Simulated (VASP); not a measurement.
# MnS: convergence with the plane-wave cutoff and k-mesh, part 3 of 3

A convergence test on MnS: the plane-wave cutoff and k-mesh. The atoms are off their equilibrium sites, so that forces can be compared too. The series runs use PBE. The atoms of the start are displaced at random from the sites of a Fm-3m cell.

VASP 6.6.1; PBE, spin-polarised from a ferromagnetic start (one magnetic atom a cell); plane waves and PAW (Mn_pv, S).

Still holding for the runs below: The cell holds one magnetic atom, so no antiferromagnetic order fits into it.

So far. Step 11 (K-mesh: 2 2 2): The series starts at -6.7037 eV an atom and -18.62 GPa, after 15 cycles in 2.2 s. Step 12 (K-mesh: 3 3 3): Against the run before the energy moves by -250.52 meV an atom and the pressure by +14.48 GPa, after 15 cycles in 3 s.

The database entry behind the starting cell differs from later determinations by our own check (an axis about 0.2 % short against later determinations), so it need not match the best structure at ambient conditions.

## (13) K-mesh: 4 4 4

The input, INCAR:

```
SYSTEM = MnS
PREC = Accurate
ENCUT = 400
EDIFF = 1E-06
NELM = 100
ISMEAR = -1
SIGMA = 0.05
LREAL = .FALSE.
ALGO = Normal
GGA = PE
NBANDS = 16
ISPIN = 2
MAGMOM = 4 0
LMAXMIX = 4
LORBIT = 11
LWAVE = .FALSE.
LCHARG = .FALSE.
KPAR = 2
ISIF = 2
```

The input, POSCAR:

```
MnS
1.0
    0.0000000000      2.6045000000      2.6045000000
    2.6045000000      0.0000000000      2.6045000000
    2.6045000000      2.6045000000      0.0000000000
Mn S
1 1
Direct
    0.0036870000      0.0020330000     -0.0113660000
    0.5063840000      0.5112610000      0.4877610000
```

The input, KPOINTS:

```
Automatic mesh
0
Gamma
4 4 4
0 0 0
```

The projector-augmented-wave data sets are Mn_pv and S (PBE family, release 64).

Run with:

```sh
mpirun -np 2 vasp_std
```

What it wrote:

```text
[... set-up lines as in an earlier step ...]
 entering main loop
       N       E                     dE             d eps       ncg     rms          rms(c)
DAV:   1     0.122594199697E+03    0.12259E+03   -0.91748E+03  2312   0.102E+03
DAV:   2    -0.100119396773E+02   -0.13261E+03   -0.12631E+03  2744   0.293E+02
DAV:   3    -0.151663636098E+02   -0.51544E+01   -0.51337E+01  2744   0.649E+01
DAV:   4    -0.152274890382E+02   -0.61125E-01   -0.61118E-01  2688   0.731E+00
[...]
DAV:  14    -0.140645327340E+02   -0.16185E-04   -0.20081E-05  2424   0.431E-02    0.169E-02
DAV:  15    -0.140645341708E+02   -0.14368E-05   -0.22768E-06  2632   0.149E-02    0.726E-03
DAV:  16    -0.140645340655E+02    0.10531E-06   -0.32948E-07  1384   0.592E-03
   1 F= -.14064534E+02 E0= -.14056636E+02  d E =-.157965E-01  mag=     4.6032
```

Elapsed: 5.2 s, on 2 MPI ranks of Intel Xeon 6975P-C (Granite Rapids), shared host; peak memory 0.29 GiB.

From OUTCAR (step 13):

```text
  Total       -1.0035036     -1.0152499     -0.9901543     -0.0005158     -0.0009823     -0.0037908
  in kB      -45.5015746    -46.0341860    -44.8962807     -0.0233891     -0.0445398     -0.1718862
  external PRESSURE =     -45.4773471 kB  Pullay stress =       0.0000000 kB

 POSITION                                       TOTAL-FORCE (eV/Angst)
 -----------------------------------------------------------------------------------
      2.58019      2.58450      0.01490         0.064402      0.013906      0.092405
      2.60195      2.58925      2.65046        -0.064402     -0.013906     -0.092405
 -----------------------------------------------------------------------------------
    total drift:                                0.000402      0.000003      0.000283

  FREE ENERGIE OF THE ION-ELECTRON SYSTEM (eV)
  ---------------------------------------------------
  free  energy   TOTEN  =       -14.0645340655 eV

  energy  without entropy=      -14.0487375569  energy(sigma->0) =      -14.05663581

 magnetization (x)
# of ion       s       p       d       tot
------------------------------------------
    1        0.049   0.037   4.101   4.187
    2        0.024   0.068   0.000   0.092
--------------------------------------------------
tot          0.073   0.105   4.101   4.280

[... 1 part as in an earlier step ...]

[... 2 further parts left out ...]
[key lines of the parts left out:]
E-fermi :   6.8822
```

Against the run before the energy moves by -74.09 meV an atom and the pressure by -0.41 GPa, after 16 cycles in 5.2 s.

## (14) K-mesh: 5 5 5

INCAR is that of step 13.

POSCAR is that of step 13.

The input, KPOINTS:

```
Automatic mesh
0
Gamma
5 5 5
0 0 0
```

Run with:

```sh
mpirun -np 2 vasp_std
```

What it wrote:

```text
[... set-up lines as in an earlier step ...]
 entering main loop
       N       E                     dE             d eps       ncg     rms          rms(c)
DAV:   1     0.122841130096E+03    0.12284E+03   -0.92215E+03  4088   0.103E+03
DAV:   2    -0.998182177694E+01   -0.13282E+03   -0.12702E+03  4728   0.292E+02
DAV:   3    -0.151394339257E+02   -0.51576E+01   -0.51263E+01  4880   0.649E+01
DAV:   4    -0.151999408373E+02   -0.60507E-01   -0.60496E-01  4680   0.721E+00
[...]
DAV:  13    -0.140676462242E+02   -0.58272E-05   -0.81323E-06  4264   0.362E-02    0.574E-02
DAV:  14    -0.140676592145E+02   -0.12990E-04   -0.99461E-06  4360   0.327E-02    0.917E-03
DAV:  15    -0.140676595052E+02   -0.29071E-06   -0.66539E-07  2880   0.727E-03
   1 F= -.14067660E+02 E0= -.14063577E+02  d E =-.816502E-02  mag=     4.5917
```

Wall time 7.4 s (2 MPI ranks); peak memory 0.31 GiB; 14 s of CPU time.

OUTCAR, selected parts (step 14):

```text
  Total       -1.0375920     -1.0486203     -1.0251706     -0.0000898     -0.0003739     -0.0009759
  in kB      -47.0472342    -47.5472894    -46.4840176     -0.0040695     -0.0169551     -0.0442502
  external PRESSURE =     -47.0261804 kB  Pullay stress =       0.0000000 kB

 POSITION                                       TOTAL-FORCE (eV/Angst)
 -----------------------------------------------------------------------------------
      2.58019      2.58450      0.01490         0.055591      0.012006      0.079653
      2.60195      2.58925      2.65046        -0.055591     -0.012006     -0.079653
 -----------------------------------------------------------------------------------
    total drift:                                0.000396      0.000002      0.000270

  FREE ENERGIE OF THE ION-ELECTRON SYSTEM (eV)
  ---------------------------------------------------
  free  energy   TOTEN  =       -14.0676595052 eV

  energy  without entropy=      -14.0594944866  energy(sigma->0) =      -14.06357700

 magnetization (x)
# of ion       s       p       d       tot
------------------------------------------
    1        0.049   0.038   4.104   4.192
    2        0.025   0.054   0.000   0.079
--------------------------------------------------
tot          0.074   0.092   4.104   4.271

[... 1 part as in an earlier step ...]

[... 2 further parts left out ...]
[key lines of the parts left out:]
E-fermi :   6.7514
```

Against the run before the energy moves by -3.47 meV an atom and the pressure by -0.15 GPa, after 15 cycles in 7.4 s.

## (15) K-mesh: 6 6 6

INCAR is that of step 14.

POSCAR is that of step 14.

The input, KPOINTS:

```
Automatic mesh
0
Gamma
6 6 6
0 0 0
```

Run with:

```sh
mpirun -np 2 vasp_std
```

What it wrote:

```text
[... set-up lines as in an earlier step ...]
 entering main loop
       N       E                     dE             d eps       ncg     rms          rms(c)
DAV:   1     0.122147909009E+03    0.12215E+03   -0.93281E+03  7224   0.104E+03
DAV:   2    -0.998584795177E+01   -0.13213E+03   -0.12589E+03  8440   0.292E+02
DAV:   3    -0.151394745488E+02   -0.51536E+01   -0.51264E+01  8432   0.649E+01
DAV:   4    -0.151993734245E+02   -0.59899E-01   -0.59892E-01  8624   0.721E+00
[...]
DAV:  13    -0.140763173574E+02   -0.10531E-04   -0.53033E-06  8064   0.255E-02    0.488E-02
DAV:  14    -0.140763247443E+02   -0.73869E-05   -0.66059E-06  7456   0.231E-02    0.846E-03
DAV:  15    -0.140763250904E+02   -0.34603E-06   -0.26417E-07  4544   0.534E-03
   1 F= -.14076325E+02 E0= -.14073387E+02  d E =-.587536E-02  mag=     4.6598
```

Wall time 12 s (2 MPI ranks); peak memory 0.36 GiB; 24 s of CPU time.

OUTCAR, selected parts (step 15):

```text
  Total       -0.8902754     -0.9009682     -0.8781485     -0.0000869     -0.0003698     -0.0009715
  in kB      -40.3675015    -40.8523416    -39.8176335     -0.0039397     -0.0167677     -0.0440487
  external PRESSURE =     -40.3458255 kB  Pullay stress =       0.0000000 kB

 POSITION                                       TOTAL-FORCE (eV/Angst)
 -----------------------------------------------------------------------------------
      2.58019      2.58450      0.01490         0.057788      0.012497      0.082699
      2.60195      2.58925      2.65046        -0.057788     -0.012497     -0.082699
 -----------------------------------------------------------------------------------
    total drift:                                0.000389     -0.000002      0.000273

  FREE ENERGIE OF THE ION-ELECTRON SYSTEM (eV)
  ---------------------------------------------------
  free  energy   TOTEN  =       -14.0763250904 eV

  energy  without entropy=      -14.0704497340  energy(sigma->0) =      -14.07338741

 magnetization (x)
# of ion       s       p       d       tot
------------------------------------------
    1        0.051   0.039   4.138   4.227
    2        0.026   0.070   0.000   0.096
--------------------------------------------------
tot          0.077   0.109   4.138   4.323

[... 1 part as in an earlier step ...]

[... 2 further parts left out ...]
[key lines of the parts left out:]
E-fermi :   6.6674
```

Against the run before the energy moves by -4.91 meV an atom and the pressure by +0.67 GPa, after 15 cycles in 12 s.

## (16) K-mesh: 9 9 9

INCAR is that of step 15.

POSCAR is that of step 15.

The input, KPOINTS:

```
Automatic mesh
0
Gamma
9 9 9
0 0 0
```

Run with:

```sh
mpirun -np 2 vasp_std
```

What it wrote:

```text
[... set-up lines as in an earlier step ...]
 entering main loop
       N       E                     dE             d eps       ncg     rms          rms(c)
DAV:   1     0.122154506048E+03    0.12215E+03   -0.93119E+03 23688   0.103E+03
DAV:   2    -0.998829457008E+01   -0.13214E+03   -0.12603E+03 27536   0.292E+02
DAV:   3    -0.151393089049E+02   -0.51510E+01   -0.51268E+01 27720   0.648E+01
DAV:   4    -0.151986325630E+02   -0.59324E-01   -0.59316E-01 27992   0.718E+00
[...]
DAV:  13    -0.140668562217E+02   -0.95270E-05   -0.50991E-06 24752   0.250E-02    0.499E-02
DAV:  14    -0.140668650795E+02   -0.88578E-05   -0.84083E-06 24856   0.259E-02    0.944E-03
DAV:  15    -0.140668655337E+02   -0.45429E-06   -0.42422E-07 15536   0.699E-03
   1 F= -.14066866E+02 E0= -.14063566E+02  d E =-.659983E-02  mag=     4.7141
```

The job ended after 35 s (2 MPI ranks; peak memory 0.61 GiB; 69 s of CPU time).

From OUTCAR (step 16):

```text
  Total       -0.7400810     -0.7505078     -0.7282385     -0.0000815     -0.0003643     -0.0009412
  in kB      -33.5572782    -34.0300607    -33.0203087     -0.0036964     -0.0165195     -0.0426765
  external PRESSURE =     -33.5358825 kB  Pullay stress =       0.0000000 kB

 POSITION                                       TOTAL-FORCE (eV/Angst)
 -----------------------------------------------------------------------------------
      2.58019      2.58450      0.01490         0.054914      0.011870      0.078583
      2.60195      2.58925      2.65046        -0.054914     -0.011870     -0.078583
 -----------------------------------------------------------------------------------
    total drift:                                0.000373     -0.000009      0.000262

  FREE ENERGIE OF THE ION-ELECTRON SYSTEM (eV)
  ---------------------------------------------------
  free  energy   TOTEN  =       -14.0668655337 eV

  energy  without entropy=      -14.0602657085  energy(sigma->0) =      -14.06356562

 magnetization (x)
# of ion       s       p       d       tot
------------------------------------------
    1        0.052   0.039   4.168   4.258
    2        0.027   0.079   0.000   0.105
--------------------------------------------------
tot          0.078   0.118   4.168   4.364

[... 1 part as in an earlier step ...]

[... 2 further parts left out ...]
[key lines of the parts left out:]
E-fermi :   6.6335
```

Against the run before the energy moves by +4.91 meV an atom and the pressure by +0.68 GPa, after 15 cycles in 35 s.

## (17) K-mesh: 11 11 11

INCAR is that of step 16.

POSCAR is that of step 16.

The input, KPOINTS:

```
Automatic mesh
0
Gamma
11 11 11
0 0 0
```

Run with:

```sh
mpirun -np 2 vasp_std
```

What it wrote:

```text
[... set-up lines as in an earlier step ...]
 entering main loop
       N       E                     dE             d eps       ncg     rms          rms(c)
DAV:   1     0.122807922607E+03    0.12281E+03   -0.92898E+03 43128   0.103E+03
DAV:   2    -0.996042735065E+01   -0.13277E+03   -0.12655E+03 50256   0.293E+02
DAV:   3    -0.151405537040E+02   -0.51801E+01   -0.51527E+01 50608   0.650E+01
DAV:   4    -0.152007464126E+02   -0.60193E-01   -0.60181E-01 50848   0.719E+00
[...]
DAV:  13    -0.140638931468E+02   -0.79145E-05   -0.65846E-06 46104   0.324E-02    0.551E-02
DAV:  14    -0.140639046821E+02   -0.11535E-04   -0.89378E-06 45016   0.280E-02    0.120E-02
DAV:  15    -0.140639053108E+02   -0.62868E-06   -0.55995E-07 31712   0.828E-03
   1 F= -.14063905E+02 E0= -.14059875E+02  d E =-.806114E-02  mag=     4.7129
```

Elapsed: 66 s, on 2 MPI ranks; peak memory 0.91 GiB; 2.2 min of CPU time.

OUTCAR, selected parts (step 17):

```text
  Total       -0.7394228     -0.7502608     -0.7271191     -0.0001080     -0.0004028     -0.0011147
  in kB      -33.5274375    -34.0188591    -32.9695528     -0.0048968     -0.0182648     -0.0505447
  external PRESSURE =     -33.5052831 kB  Pullay stress =       0.0000000 kB

 POSITION                                       TOTAL-FORCE (eV/Angst)
 -----------------------------------------------------------------------------------
      2.58019      2.58450      0.01490         0.054359      0.011742      0.077840
      2.60195      2.58925      2.65046        -0.054359     -0.011742     -0.077840
 -----------------------------------------------------------------------------------
    total drift:                                0.000378     -0.000009      0.000268

  FREE ENERGIE OF THE ION-ELECTRON SYSTEM (eV)
  ---------------------------------------------------
  free  energy   TOTEN  =       -14.0639053108 eV

  energy  without entropy=      -14.0558441677  energy(sigma->0) =      -14.05987474

 magnetization (x)
# of ion       s       p       d       tot
------------------------------------------
    1        0.052   0.039   4.167   4.257
    2        0.026   0.080   0.000   0.106
--------------------------------------------------
tot          0.078   0.118   4.167   4.363

[... 1 part as in an earlier step ...]

[... 2 further parts left out ...]
[key lines of the parts left out:]
E-fermi :   6.6533
```

Against the run before the energy moves by +1.85 meV an atom while the pressure stays within 0.01 GPa, after 15 cycles in 66 s.

## (18) K-mesh: 14 14 14

INCAR is that of step 17.

POSCAR is that of step 17.

The input, KPOINTS:

```
Automatic mesh
0
Gamma
14 14 14
0 0 0
```

Run with:

```sh
mpirun -np 2 vasp_std
```

What it wrote:

```text
[... set-up lines as in an earlier step ...]
 entering main loop
       N       E                     dE             d eps       ncg     rms          rms(c)
DAV:   1     0.122488830302E+03    0.12249E+03   -0.92692E+03 89280   0.103E+03
DAV:   2    -0.997029109530E+01   -0.13246E+03   -0.12633E+03103160   0.293E+02
DAV:   3    -0.151413957535E+02   -0.51711E+01   -0.51466E+01104720   0.649E+01
DAV:   4    -0.152013997298E+02   -0.60004E-01   -0.59995E-01105456   0.722E+00
[...]
DAV:  13    -0.140646030395E+02   -0.87591E-05   -0.64845E-06 94328   0.320E-02    0.547E-02
DAV:  14    -0.140646139529E+02   -0.10913E-04   -0.86554E-06 93768   0.275E-02    0.113E-02
DAV:  15    -0.140646145510E+02   -0.59814E-06   -0.51544E-07 62600   0.794E-03
   1 F= -.14064615E+02 E0= -.14060416E+02  d E =-.839780E-02  mag=     4.6919
```

Wall time 2.2 min (2 MPI ranks); peak memory 1.6 GiB.

OUTCAR, selected parts (step 18):

```text
  Total       -0.7941486     -0.8049867     -0.7818796     -0.0000936     -0.0003805     -0.0010180
  in kB      -36.0088519    -36.5002796    -35.4525421     -0.0042450     -0.0172530     -0.0461569
  external PRESSURE =     -35.9872245 kB  Pullay stress =       0.0000000 kB

 POSITION                                       TOTAL-FORCE (eV/Angst)
 -----------------------------------------------------------------------------------
      2.58019      2.58450      0.01490         0.055159      0.011916      0.078994
      2.60195      2.58925      2.65046        -0.055159     -0.011916     -0.078994
 -----------------------------------------------------------------------------------
    total drift:                                0.000380     -0.000006      0.000268

  FREE ENERGIE OF THE ION-ELECTRON SYSTEM (eV)
  ---------------------------------------------------
  free  energy   TOTEN  =       -14.0646145510 eV

  energy  without entropy=      -14.0562167514  energy(sigma->0) =      -14.06041565

 magnetization (x)
# of ion       s       p       d       tot
------------------------------------------
    1        0.052   0.038   4.155   4.245
    2        0.026   0.076   0.000   0.102
--------------------------------------------------
tot          0.078   0.115   4.155   4.347

[... 1 part as in an earlier step ...]

[... 2 further parts left out ...]
[key lines of the parts left out:]
E-fermi :   6.6732
```

Against the run before the energy moves by -0.27 meV an atom and the pressure by -0.25 GPa, after 15 cycles in 2.2 min.

## (19) The k-mesh series as a table

This step: convergence of PBE results with the mesh; plane waves and PAW (VASP 6.6.1).

No new run; the numbers come from the runs before.

Differences are taken from the run with 14 14 14. Results of the series, by row:

| setting | status | energy less the reference (meV/atom) | pressure (GPa) | largest force difference (meV/Å) | moment (μB) | SCF cycles | wall time (s) |
| --- | --- | --- | --- | --- | --- | --- | --- |
| 2 2 2 | converged | 326.5 | -18.62 | 165.9 | 3 | 15 | 2.2 |
| 3 3 3 | converged | 75.98 | -4.142 | 14.38 | 4.555 | 15 | 3 |
| 4 4 4 | converged | 1.89 | -4.548 | 13.41 | 4.603 | 16 | 5.2 |
| 5 5 5 | converged | -1.581 | -4.703 | 0.659 | 4.592 | 15 | 7.4 |
| 6 6 6 | converged | -6.486 | -4.035 | 3.705 | 4.66 | 15 | 12.2 |
| 9 9 9 | converged | -1.575 | -3.354 | 0.411 | 4.714 | 15 | 35 |
| 11 11 11 | converged | 0.2705 | -3.351 | 1.154 | 4.713 | 15 | 66 |
| 14 14 14 | converged | 0 | -3.599 | 0 | 4.692 | 15 | 133 |

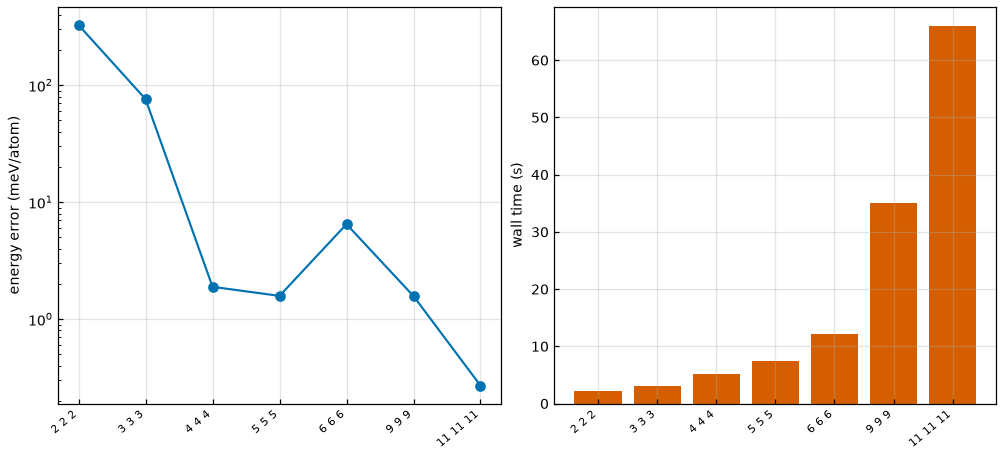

The energy error in size, against the reference run (errors under 0.01 are drawn at 0.01), and the wall time by setting.

## (20) What came out

* plane-wave cutoff from which the energy stays within 10 meV/atom of the reference: ENCUT = 310
* plane-wave cutoff from which the energy stays within 1 meV/atom of the reference: ENCUT = 430
* plane-wave cutoff from which the pressure stays within 0.2 GPa of the reference: none before the reference itself
* spread of the pressure over the plane-wave cutoff: 321 GPa
* spread of the energy over the plane-wave cutoff: 3776 meV/atom
* k-mesh from which the energy stays within 10 meV/atom of the reference: 4 4 4
* k-mesh from which the energy stays within 1 meV/atom of the reference: 11 11 11
* k-mesh from which the pressure stays within 0.2 GPa of the reference: none before the reference itself
* spread of the pressure over the k-mesh: 15.3 GPa
* spread of the energy over the k-mesh: 333 meV/atom

In words: From ENCUT = 430 on, the energy stays within 1 meV an atom of the reference, at 95 % of its time. The pressure doesn't settle within 0.2 GPa before the reference. These cutoffs are 0.6 to 2 times the default of the data sets, about 270 eV; at the default the run is off by +10.8 meV an atom, -3.81 GPa, 2.6 meV/Å in forces, and at 1.3 times by -1.3 meV an atom, -0.23 GPa, 0.7 meV/Å in forces. Energy differences between like cells converge faster than these totals. From 11 11 11 on, the energy stays within 1 meV an atom of the reference, at 50 % of its time. The pressure doesn't settle within 0.2 GPa before the reference. The energy swings above and below the reference, since the sum over k-points is not variational. A metal's Fermi surface slows this convergence. Differences are taken from the run with ENCUT = 540, which is itself not the exact limit. The runs at ENCUT = 160; ENCUT = 200; ENCUT = 240; ENCUT = 270 are over 30 meV an atom or 2 GPa off and describe the material poorly. The runs at 2 2 2; 3 3 3 are over 30 meV an atom or 2 GPa off and describe the material poorly.

[Lines on the potential files, build, host, timing and source positions are cut from VASP's logs without a mark.]

[Logs are printed without paths, hosts, clocks, repeated set-up lines and the standing remarks that a program may print on its own settings, such as how far it seeks lower states.]

[Hosts, paths, dates, database ids (printed as entryN), source tags and the programs' standing remarks are cut or masked in the printed files.]

[A measured line is paired with the nearest computed mode of its activity, which favours agreement.]

[In band tables of VASP the shares of atoms and orbitals are scaled to a sum of 1 inside the atoms' spheres.]
